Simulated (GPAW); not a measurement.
Consider LiPd (P-6m2).

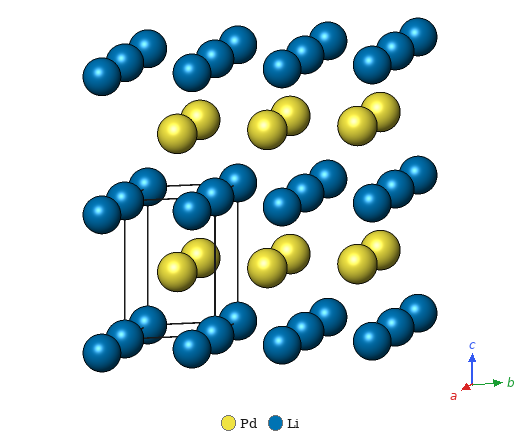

The structure (palladium yellow, lithium blue). 2×3×2 cells are drawn. Some periodic images of atoms are drawn too.

```
Pd Li
1.0
     2.76730    0.00000    0.00000
    -1.38365    2.39655    0.00000
     0.00000    0.00000    4.13060
Pd Li
1 1
Direct
  0.33333 0.66667 0.50000
  0.00000 0.00000 0.00000
```

Absorber: atom 1, with 6 Li at 2.61 Å and 6 Pd at 2.77 Å (anticuboctahedral, as in hcp, site symmetry -6m2). Method: GPAW, LDA, excited-electron core hole (neutral cell), 16-atom cell with 6.3 Å between holes, 3×3×3 k points, dipole transitions, Gaussian full width 2.25 eV up to 4 eV, rising linearly to 3.5 eV at 25 eV.

**Question.** What does the Pd L₃ edge look like?

Main maxima up to 30 eV above the zero (height): 1.6 eV (0.92), 7.4 eV (1.20), 11.4 eV (1.43) and 27.0 eV (1.15). At an L edge the dipole rule selects empty d (and weakly s) states on the absorber. 

The Pd L₃ spectrum (energy from the lowest empty level; intensity scaled to a mean of 1 over the first 20 eV; polarised curves are means over the symmetry-equivalent atoms):

| E (eV) | isotropic | ε ⊥ c | ε ∥ c |
| --- | --- | --- | --- |
| -2.0 | 0.03 | 0.03 | 0.02 |
| -0.5 | 0.36 | 0.38 | 0.31 |
| 1.0 | 0.88 | 0.90 | 0.83 |
| 2.5 | 0.89 | 0.84 | 0.99 |
| 4.0 | 0.71 | 0.63 | 0.88 |
| 5.5 | 0.75 | 0.71 | 0.84 |
| 7.0 | 1.18 | 1.09 | 1.34 |
| 8.5 | 1.12 | 1.03 | 1.31 |
| 10.0 | 1.19 | 1.15 | 1.27 |
| 11.5 | 1.42 | 1.39 | 1.49 |
| 13.0 | 1.15 | 1.14 | 1.17 |
| 14.5 | 1.00 | 1.04 | 0.92 |
| 16.0 | 1.01 | 1.11 | 0.81 |
| 17.5 | 0.96 | 1.08 | 0.71 |
| 19.0 | 0.82 | 0.87 | 0.74 |
| 20.5 | 0.80 | 0.76 | 0.86 |
| 22.0 | 0.85 | 0.83 | 0.89 |
| 23.5 | 0.88 | 0.87 | 0.90 |
| 25.0 | 1.03 | 1.02 | 1.06 |
| 26.5 | 1.14 | 1.13 | 1.15 |
| 28.0 | 1.13 | 1.14 | 1.12 |
| 29.5 | 1.12 | 1.12 | 1.13 |
| 31.0 | 1.23 | 1.20 | 1.30 |

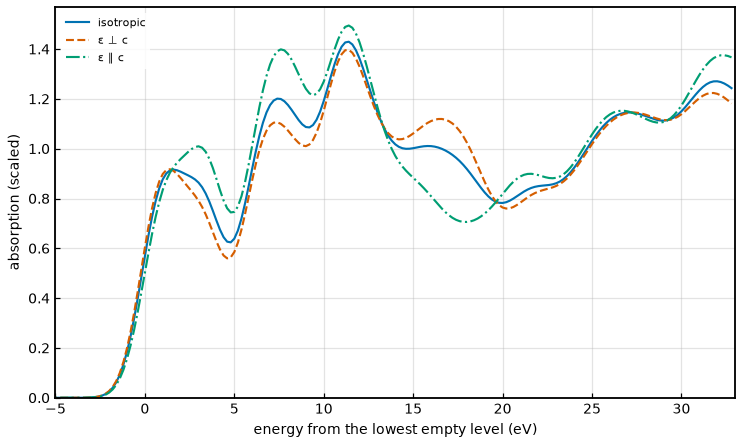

The Pd L₃ edge.

Only the L₃ part is meant: spin–orbit coupling of the core level isn't computed and the L₂ copy isn't added. The script folds with a Gaussian, whereas the core hole's own line is a Lorentzian, so the onset is too steep and the first peak too high. The holes are only 6.3 Å apart, so the shape is probably not converged with cell size; no larger cell was run here. The mesh is coarse (0.38 Å⁻¹ between points), so small maxima may be mesh ripples. The structure is a published determination, not relaxed.

Wall times of the underlying runs (GPAW, LDA, LiPd, cutoff 500 eV), all on 2 MPI ranks of Arm Neoverse V1, shared host:

| run | atoms | k-mesh | spectrum's k-mesh | empty bands | core hole | wall time |
| --- | --- | --- | --- | --- | --- | --- |
| SCF | 2 | 10×10×6 | – | – | – | 13 s |
| core-level spectrum | 16 | 3×3×3 | 3×3×3 | 173 | XCH | 6.2 min |

[Banner, clock and machine lines of the logs are left out without a mark of their own.]

[Logs are printed without paths, hosts, clocks, repeated set-up lines and the standing remarks that a program may print on its own settings, such as how far it seeks lower states.]

[Hosts, paths, dates, database ids (printed as entryN), source tags and the programs' standing remarks are cut or masked in the printed files.]

[Lists of maxima count a maximum above −3 eV only where it reaches 4 % of the highest in the window and stands out from its surroundings by 2 % of it (1.5 % where it reaches 55 %); shoulders and weaker maxima are passed over, and of the rest the first, up to two pre-edge ones and the few strongest are named.]
